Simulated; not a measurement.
# H_i in AlCuCl₄: formation energy and charge states

An H interstitial, placed in a void with 6 neighbours (H_i) in AlCuCl₄ (P4̄2c), in a supercell of 48 atoms. The energies are r²SCAN results of an electronic-structure code, at geometries from PBEsol. Formation energies are given with chemical potentials of the pure elements. The solid line is the lowest formation energy, dotted lines continue each charge state, and the slope is the charge.

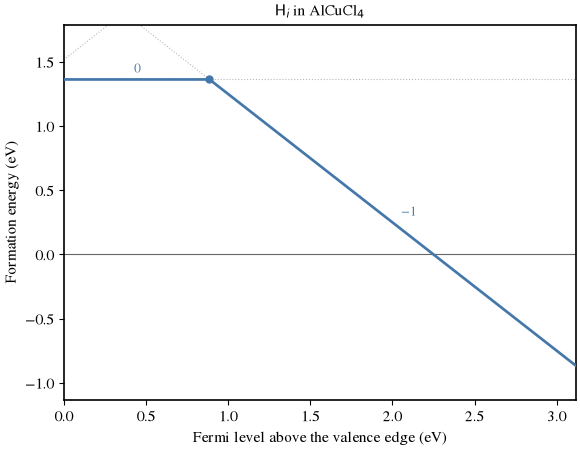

As the Fermi level rises through the gap, the lowest state goes 0 → −1. The transition level is ε(0/−1) = 0.89 eV, counted from the valence edge. ε(+1/0) lies less than 0.2 eV outside the gap, too little to rule it out inside. The formation energy is negative above about 2.3 eV; the crystal would take up the defect until the Fermi level leaves that range.

Charge states from +1 to −1 were run. Only this site was run; in some charge states another one may be lower. The corrections for finite cell size reach 0.49 eV. The gap is 3.12 eV in r²SCAN, as a rule still less than the measured one. H is taken from the pure element. If one of its compounds is more stable under these conditions, the defect costs more, by the same amount in every charge state. The host's structure is taken as given; whether AlCuCl₄ has it at room conditions isn't tested.

Unless a measurement is named, the values are calculated.

Measured cost of this study's runs, whether or not they are used above, all on 4 threads of Arm Neoverse V2, shared host:

| run | level | formula | atoms | charge | k-mesh | cutoff | wall time |
| --- | --- | --- | --- | --- | --- | --- | --- |
| SCF | r2SCAN | Al8Cu8HCl32 | 49 | -1 | 1×1×1 | 500 eV | 20 s |
| SCF | r2SCAN, spin-polarised | Al8Cu8HCl32 | 49 | 0 | 1×1×1 | 500 eV | 55 s |
| SCF | r2SCAN | Al8Cu8HCl32 | 49 | +1 | 1×1×1 | 500 eV | 21 s |
| SCF | r2SCAN | AlCuCl4 | 48 | 0 | 1×1×1 | 500 eV | 22 s |
| place-levels (post-processing) | r2SCAN | Al8Cu8HCl32 | 49 | 0 | – | – | 0.25 s |

Each time is that of one step. Some steps read the files of earlier runs, which need not all be listed here.
